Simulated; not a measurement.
# Ag_Si (−1) in a 54-atom cell of SiC (F-43m), part 2 of 2

How does the lattice of SiC (F-43m) respond to Ag_Si at charge −1, and which states lie at the filling edge? The model is a cell of 54 host atoms with 1 Si taken out and 1 Ag put in.

Plane-wave PAW DFT, r2SCAN; relaxation and single points of a defect supercell at fixed charge in a uniform background.

So far: Starting point; Geometry, r2SCAN.

### 2. Geometry, r2SCAN (continued)

Level of this step: plane-wave PAW DFT, r2SCAN; relaxation of all atoms of a defect supercell at fixed charge in a uniform background; PAW set soft_1.

Step by step:

| step | energy less that of the first step (eV) | largest force component (eV/Å) |
| --- | --- | --- |
| 1 | 0.0000 | 4.7705 |
| 2 | -3.7429 | 2.0331 |
| 3 | -4.7745 | 0.2660 |
| 4 | -4.7977 | 0.0548 |
| 5 | -4.7986 | 0.0093 |

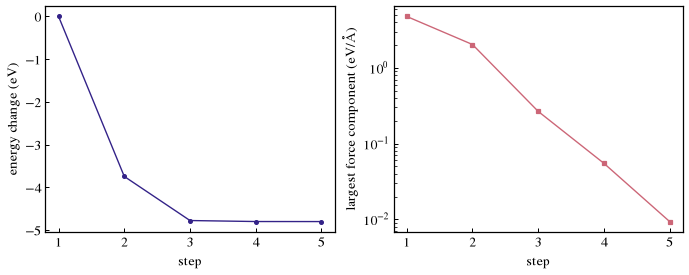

Energy and largest force along the relaxation.

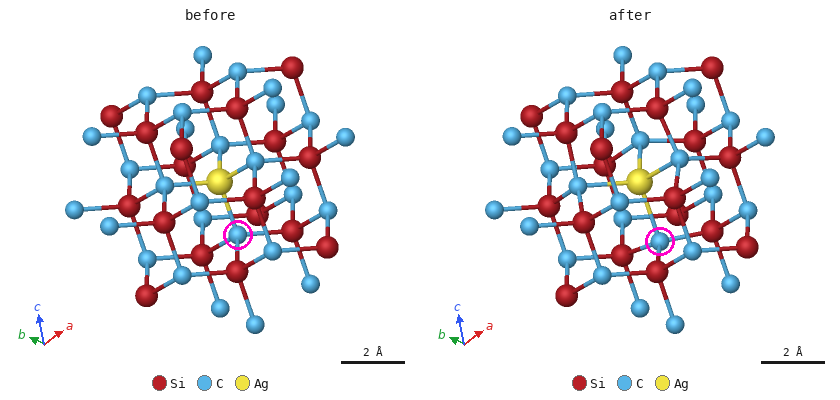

Before and after: the atoms that start within 5 Å of the centre. C34, which moves most, is ringed if it is among them.

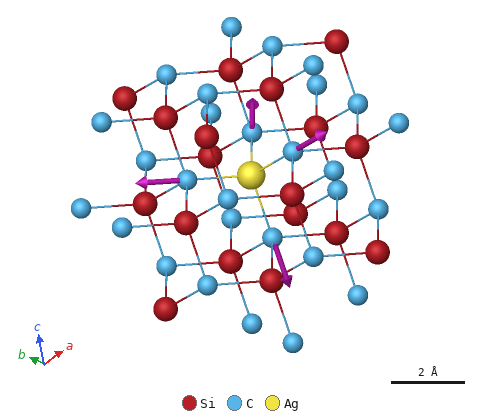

Displacements in the relaxation from the typed sites near the centre, exaggerated, the mean shift taken out; the longest in the cell stands for 0.24 Å.

The atoms that moved most (Å, from the sites as typed, ahead of the random displacement, the mean shift of all atoms taken out):

| atom | dx | dy | dz | length |
| --- | --- | --- | --- | --- |
| C34 | -0.136 | -0.136 | 0.138 | 0.237 |
| C30 | -0.136 | 0.138 | -0.136 | 0.237 |
| C18 | 0.138 | -0.135 | -0.136 | 0.236 |
| C36 | 0.136 | 0.136 | 0.135 | 0.235 |
| Si33 | -0.005 | -0.005 | 0.008 | 0.010 |
| Si29 | -0.004 | 0.008 | -0.004 | 0.010 |
| Si17 | 0.008 | -0.004 | -0.004 | 0.010 |
| Si23 | 0.003 | 0.007 | 0.003 | 0.008 |

The largest force component ends at 0.0093 eV/Å, within the tolerance of 0.02 eV/Å. The energy fell by 4.80 eV, counted from the randomly displaced start.

Neighbours of Ag35 at the end:

| atom | distance (Å) |
| --- | --- |
| C34 | 2.121 |
| C30 | 2.121 |
| C18 | 2.122 |
| C36 | 2.127 |
| Si33 | 3.082 |
| Si29 | 3.082 |
| Si17 | 3.083 |
| Si51 | 3.084 |
| Si47 | 3.085 |
| Si21 | 3.085 |
| Si5 | 3.086 |
| Si25 | 3.086 |
| Si13 | 3.087 |
| Si53 | 3.089 |
| Si23 | 3.090 |
| Si31 | 3.090 |

### 3. Levels and charges at this geometry

This run also reports how far each state near the gap is spread, and the spin density at the nuclei.

Contents of qm1_M2.point/input.yaml:

```yaml
crystal:
  checkpoint: "../qm1_M2.relax.run"
  host: checkpoint
total_charge: -1
basis:
  ecutwfc: 500
  xc_grid: 2
hamiltonian:
  xc: r2scan
  pseudopotentials: { kind: paw, paw: { folder: soft_1 } }
kpoints:
  mp_grid: { grid: [2, 2, 2], shift: [0.5, 0.5, 0.5] }
magnetization:
  spin_polarized: true
  initial_magnetization: 2
  spin_locking: { lock_magnetization: hard }
scf:
  occupations: { method: fixed }
  max_iter: 60
output:
  forces: true
  eigenvalues: true
  charged_corrections:
    epsilon: 7.06
    static_epsilon: 10.43
    defect_position: [0.333333, 0.666667, 0.666667]
  eigenstates: { localisation: true }
  populations: true
  efg: {}
  band_densities: [{ bands: [v1, v1] }, { bands: [c1, c1] }]
  write_density: true
  write_potential: true
  volumetric_format: npy
  elf: true
checkpoint:
  read: "../qm1_M2.relax.run"
  write: "../qm1_M2.point.run"
  compress: false
  write_wavefunctions: false
  write_every: 100000
```

On the command line:

```sh
dft run input.yaml --threads 4 --pin off --max-ram 7536MiB --backend cpu --events-out ev --progress --plain --runs-dir out
```

Numbers of over 12 decimals in the logs are rounded to 6 here.

What it wrote:

```text
[...]
crystal.checkpoint: the structure is that of <dir>, a `relax` run, at its step 5: its result, under r2scan at a charge of -1 e; 54 atoms read, 0 with a starting moment; crystal.structure_sha256 for this input is
Ag: output.efg is read without spin–orbit coupling, which moves field gradients at and beside such atoms by some per cent and up to a factor of two; PAW files take it under magnetization.noncollinear and magnetization.spin_orbit
[...]
Crystal: 54 atoms, lattice volume = 558.142 Å³
Basis set: ecut = 500 eV, 14163 PW (Γ), exchange–correlation on 144×144×144 points (8 copies of the dense FFT grid, shifted against one another)
Bands: 171, of which v1, the nominal top of the filled ones, is band 116 counted from 1 (115 counted from 0)
Symmetry: 1 space group operations
[...]
k-points: 4 of 8 (time reversal used)
[...]
Stability of the state it starts from, as read at its close in the collinear treatment: not read, because the mixer in use, unlike msr1, does not test its closes by its own steps (another_mixer); its run was given moments
Starting moments: Σ|m| = 2 μB on 54 of 54 sites; this step starts from the density that it was given
[...]
SCF iter   1: F=—  HF=-31013.438474 eV  |F-HF|=—  |Δ(HF+E_count)|=         —  Δρ=1.63e-6 (↑1.62e-6 ↓1.63e-6)  dr2=4.62e-8  dr2_τ=2.47e-10  dr2_m=2.01e-11  M=2.000 μB ∫|m|=2.113 μB  β_m=1.20  ethr=6.31e-11  ⟨swp⟩=3.0  Hψ=3222  notcnv=0
[...]
SCF iter   2: F=-31013.438474 eV  HF=-31013.438474 eV  |F-HF|=9.75e-9  |Δ(HF+E_count)|=   7.06e-9  Δρ=1.23e-6 (↑1.23e-6 ↓1.23e-6)  dr2=2.62e-8  dr2_τ=1.40e-10  dr2_m=3.94e-12  M=2.000 μB ∫|m|=2.113 μB  ethr=1.99e-11  ⟨swp⟩=7.0  Hψ=6581  notcnv=0
SCF 1 converged in 2 iterations: F = -31013.438474 eV  dr2 = 2.62e-8
[...]
this state was not tested for a lower state beside it, because the mixer in use, unlike msr1, does not test its closes by its own steps (another_mixer; see scf.mixing.algorithm and scf.lower_state_search)
SCF converged after 2 iterations
Magnetization: 2.0000 μB (117.0000 up, 115.0000 down)
Absolute magnetization: 2.1194 μB (∫|ρ↑−ρ↓|, with the PAW one-centre terms)
[...]
Per-site moments (μB) at R_I (Å): [(-0.000124352, 0.777492), (0.000907633, 0.779349), (-0.000144371, 0.777519), [... 51 left out ...]
Free energy (F): -31013.438474 eV
[...]
Internal energy: -31013.438474 eV  (E = F + TS)
E sigma→0 (E₀):  -31013.438474 eV
Fermi energy:    10.872496 (↑ 10.686949, ↓ 10.872496) eV
[...]
--- Forces (eV/Å), atoms counted from 1 ---
  atom   1  Si     0.00141151     0.00052241     0.00605110
  atom   2  C      0.00333360     0.00049105    -0.00087527
  [... 15 atoms left out ...]
  atom  18  C      0.00058202    -0.00078483     0.00345112
  [... 4 atoms left out ...]
  atom  23  Si     0.00114607    -0.00332753     0.00082284
  [... 1 atom left out ...]
  atom  25  Si    -0.00016629    -0.00291752     0.00075046
  [... 4 atoms left out ...]
  atom  30  C     -0.00312428     0.00209950     0.00062965
  atom  31  Si     0.00285283    -0.00048736    -0.00369478
  [... 2 atoms left out ...]
  atom  34  C     -0.00315601     0.00393849     0.00542986
  atom  35  Ag     0.00463275    -0.00458077    -0.00936094
  atom  36  C     -0.00508513     0.00434781     0.00485567
  [... 10 atoms left out ...]
  atom  47  Si     0.00073757     0.00109825     0.00275004
  [... 5 atoms left out ...]
  atom  53  Si     0.00730388    -0.00121794    -0.00071329
  [... 1 atom left out ...]
  max |Σ_I F_I| component: 1.93e-3 eV/Å
--- PAW observables at the nuclei: V_zz in 10²¹ V/m², potentials from the cell's mean, atoms counted from 1 ---
  [... 34 lines on atoms farther from the defect left out ...]
  atom  18  C  V_zz =    +1.328647   η = 0.0287   by run symmetry: allowed
            electrostatic potential = -419.230046 V   contact ρ = 866.103346 e/Å³   contact ρ_s (e/Å³): all electrons +0.224385, valence +0.447646
  [... 8 lines on atoms farther from the defect left out ...]
  atom  23  Si V_zz =    -1.501443   η = 0.4026   by run symmetry: allowed
[...]
atom  25  Si V_zz =    -1.537310   η = 0.3854   by run symmetry: allowed
[...]
atom  30  C  V_zz =    +1.325871   η = 0.0283   by run symmetry: allowed
[...]
atom  31  Si V_zz =    -1.503008   η = 0.4018   by run symmetry: allowed
[...]
atom  34  C  V_zz =    +1.324851   η = 0.0269   by run symmetry: allowed
[...]
atom  35  Ag V_zz =    +1.098477   η = 0.0822   by run symmetry: allowed
[...]
atom  36  C  V_zz =    +1.537607   η = 0.0018   by run symmetry: allowed
[...]
atom  47  Si V_zz =    -1.537481   η = 0.3873   by run symmetry: allowed
[...]
atom  53  Si V_zz =    -1.494406   η = 0.3916   by run symmetry: allowed
[...]
--- Charged-cell corrections in eV (Makov–Payne, q = -1.000 e, ε = 7.060 of the electrons, 10.430 with the ions) ---
[...]
E_corr1          = +0.357746  (monopole, q²α_M/2εL)
  F Makov-Payne    = n/a  (the rows are of the electrons' constant alone; dft place-levels tells what screens the charge)
[...]
--- Band table (eV; the first three rows and the last of 8) ---
[...]
[... further k-points left out ...]
--- Löwdin populations: 54 sites ---
  site symbol       q [e]    m [muB]
     0     Si      2.9594    -0.0005
     1      C      4.9777     0.0015
  [... 15 atoms left out ...]
    17      C      5.0104     0.3424
  [... 4 atoms left out ...]
    22     Si      2.9599    -0.0077
  [... 1 atom left out ...]
    24     Si      2.9630    -0.0126
  [... 4 atoms left out ...]
    29      C      5.0106     0.3419
    30     Si      2.9598    -0.0077
  [... 2 atoms left out ...]
    33      C      5.0107     0.3417
    34     Ag     18.0595     0.1896
    35      C      5.0038     0.3467
  [... 10 atoms left out ...]
    46     Si      2.9632    -0.0126
  [... 5 atoms left out ...]
    52     Si      2.9600    -0.0077
  [... 1 atom left out ...]
  spilling = 0.010155 (of n_electrons = 232.000000)
--- Band densities, each state counted as filled ---
  window                                       electrons  max residual (eV)  cut levels
  bands: [v1, v1]                    1.000000 + 1.000000             1.5e-5           1
  bands: [c1, c1]                    1.000000 + 1.000000             1.7e-5           1
```

Wall time 50 s (4 threads of Arm Neoverse V2, shared host); peak memory 2.9 GiB; 3.3 min of CPU time.

From eigenstates.tsv, first k-point; energies on the run's zero. The participation number counts the atoms that a state is spread over, of 54; bands count from 0.

| spin | band | energy (eV) | occupation | participation | largest share on | share |
| --- | --- | --- | --- | --- | --- | --- |
| down | 109 | 8.790 | 1.00 | 34.9 | C42 | 0.05 |
| down | 110 | 8.960 | 1.00 | 34.2 | C36 | 0.06 |
| down | 111 | 8.961 | 1.00 | 34.2 | C36 | 0.06 |
| down | 112 | 9.356 | 1.00 | 35.5 | C38 | 0.04 |
| down | 113 | 9.357 | 1.00 | 35.5 | C22 | 0.04 |
| down | 114 | 10.873 | 1.00 | 7.0 | C36 | 0.30 |
| down | 115 | 11.335 | 0.00 | 7.5 | C34 | 0.24 |
| down | 116 | 11.336 | 0.00 | 7.5 | C18 | 0.28 |
| down | 117 | 12.597 | 0.00 | 47.5 | Si19 | 0.03 |
| down | 118 | 12.613 | 0.00 | 47.6 | Si9 | 0.03 |
| down | 119 | 12.613 | 0.00 | 47.6 | Si9 | 0.03 |
| up | 111 | 8.898 | 1.00 | 35.4 | C36 | 0.06 |
| up | 112 | 9.309 | 1.00 | 34.4 | C38 | 0.05 |
| up | 113 | 9.310 | 1.00 | 34.4 | C22 | 0.05 |
| up | 114 | 10.245 | 1.00 | 7.1 | C36 | 0.29 |
| up | 115 | 10.687 | 1.00 | 7.8 | C30 | 0.24 |
| up | 116 | 10.687 | 1.00 | 7.8 | C18 | 0.26 |
| up | 117 | 12.561 | 0.00 | 47.9 | Si19 | 0.03 |
| up | 118 | 12.599 | 0.00 | 47.6 | Si9 | 0.03 |
| up | 119 | 12.599 | 0.00 | 47.6 | Si9 | 0.03 |
| up | 120 | 13.365 | 0.00 | 43.2 | Si27 | 0.03 |
| up | 121 | 13.370 | 0.00 | 42.8 | Si19 | 0.04 |

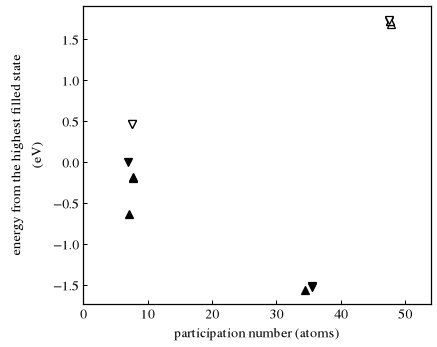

States next to the filling edge at the first k-point: energy against spread. Filled marks are occupied, open marks empty; triangles up and down are the spins.

Under r2SCAN at the first k-point of a 2×2×2 shifted mesh, the highest filled state is spin down, spread over 7 of 54 atoms, and the lowest empty one, 0.46 eV above it, is spin down, spread over 8 of 54 atoms.

Valence electrons by atom (Löwdin), nearest atoms first, with the excess over far atoms of the same element, which can also hold differences between inequivalent host sites (the log counts sites from 0):

| atom | distance from the centre (Å) | electrons | excess |
| --- | --- | --- | --- |
| Ag35 | 0.01 | 18.060 | - |
| C36 | 2.12 | 5.004 | 0.023 |
| C30 | 2.12 | 5.011 | 0.030 |
| C18 | 2.12 | 5.010 | 0.030 |
| C34 | 2.12 | 5.011 | 0.030 |
| Si53 | 3.08 | 2.960 | 0.001 |
| Si31 | 3.08 | 2.960 | 0.001 |
| Si23 | 3.08 | 2.960 | 0.001 |

The largest moments in the atoms' spheres: Ag35 0.21, C18 0.18, C30 0.18, C34 0.18, C36 0.18, C20 0.05 μB.

Contact couplings A = (2/3) μ0 ge μB gN μN ρs / (2S h), for each element's most abundant magnetic isotope:

| atom | isotope | distance from the centre (Å) | contact spin density (e/Å³) | A (MHz) |
| --- | --- | --- | --- | --- |
| Ag35 | 107Ag | 0.01 | -2.61 | 35.1 |
| C18 | 13C | 2.12 | 0.224 | 18.7 |
| C30 | 13C | 2.12 | 0.224 | 18.6 |
| C34 | 13C | 2.12 | 0.223 | 18.6 |
| C36 | 13C | 2.12 | 0.223 | 18.6 |
| C54 | 13C | 4.74 | 0.114 | 9.5 |
| C24 | 13C | 4.74 | 0.114 | 9.5 |
| C32 | 13C | 4.74 | 0.114 | 9.5 |
| Si5 | 29Si | 3.09 | -0.118 | 7.8 |
| Si13 | 29Si | 3.09 | -0.118 | 7.8 |

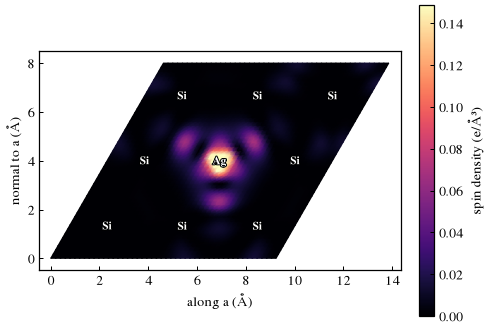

Spin density in the ac plane at fractional y = 0.667, through the centre, with atoms of Si and Ag within 0.45 Å of it.

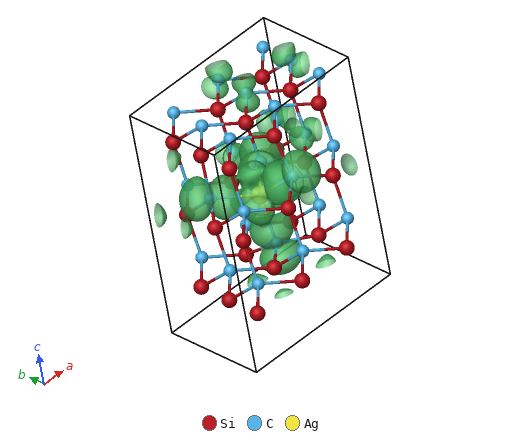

Surface of spin density = 0.017 e/Å³, which holds about 70 % of the integral of its size.

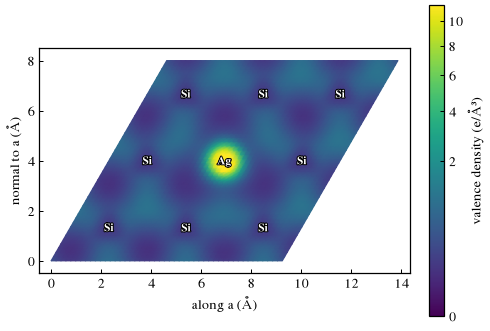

Valence density in the ac plane at fractional y = 0.667, through the centre, with atoms of Si and Ag within 0.45 Å of it. It is the smooth field of the valence electrons, not physical close to the nuclei. The colour scale is stretched toward low values.

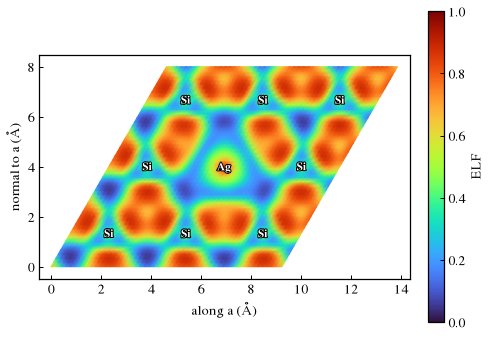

ELF in the ac plane at fractional y = 0.667, through the centre, with atoms of Si and Ag within 0.45 Å of it. It is the smooth field of the valence electrons, not physical close to the nuclei.

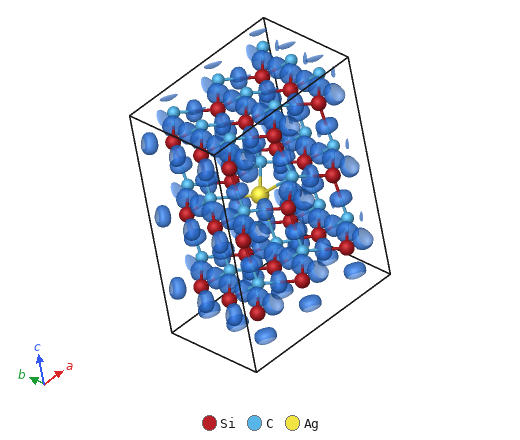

Surface of ELF = 0.85.

From the caveats of place-levels on the r2SCAN run of this state at a 2×2×2 shifted mesh, each cut to its opening words:

- charge −1 (2 μB): its alignment with the host at atomic sites is doubtful: the mean over the far sites moves by +0.2019 eV from their farther parts to their nearer, more than [...]
- charge −1 (2 μB): flagged: stability check not made

### 4. What came out

| Quantity | Value |
| --- | --- |
| charge | −1 |
| total moment | 2.00 μB, locked in the input |
| energy gained in the first finished relaxation of this state as set up | 4.80 eV, from the randomly displaced start |
| largest displacement from the ideal sites | 0.24 Å |
| neighbours of Ag35 | C 2.12, C 2.12, C 2.12, C 2.13, Si 3.08, Si 3.08, Si 3.08, Si 3.08, Si 3.08, Si 3.09, Si 3.09, Si 3.09, Si 3.09, Si 3.09 Å |
| correction by place-levels, image charge and alignment (r2SCAN) | -0.06 eV |
| move of Ag35 off its site | 0.01 Å |
| highest filled state at the first k-point | spin down, spread over 7 of 54 atoms |
| lowest empty state at the first k-point | 0.46 eV above it, spin down, spread over 8 of 54 atoms |
| largest moment in an atom's sphere | 0.21 μB on Ag35 |
| largest contact hyperfine coupling | 35 MHz (107Ag, Ag35) |

**Reading.** At charge −1 the cell relaxes by 4.80 eV from its start (a figure that depends in part on that start) in its first finished relaxation; after the last one (r2SCAN) atoms stand up to 0.24 Å from the ideal sites; at the first k-point the highest filled state is spread over 7 of 54 atoms and the lowest empty one lies 0.46 eV above it. place-levels (r2SCAN) holds charge −1 at 2 μB (lowest) and 0 μB (0.23 eV over the lowest), and puts (0/−1) at 1.15 eV above the valence top, with a gap of 1.71 eV. The energy fell by 4.799 eV from the randomly displaced start; against the sites as typed, C34 ends farthest off, by 0.24 Å, once the mean shift is taken out. Against a neutral run at the same places, place-levels reads the difference in charge as narrow (1.29 Å where it is widest against the cell, wide from 1.31 Å); the carrier so read can be that of either run. Keep in mind: r2SCAN makes the gap too small and tends to spread out bound carriers; spin–orbit coupling, which can matter with heavy atoms, is left out.

[Logs are printed without paths, hosts, clocks, repeated set-up lines and the standing remarks that a program may print on its own settings, such as how far it seeks lower states.]

[Hosts, paths, dates, database ids (printed as entryN), source tags and the programs' standing remarks are cut or masked in the printed files.]

[A defect's name tells the site on which it was built; relaxed atoms can leave that site.]

[For some hosts the program warned that the k-mesh of the response run may be too coarse for force constants and the static dielectric constant; such warnings are not shown here.]
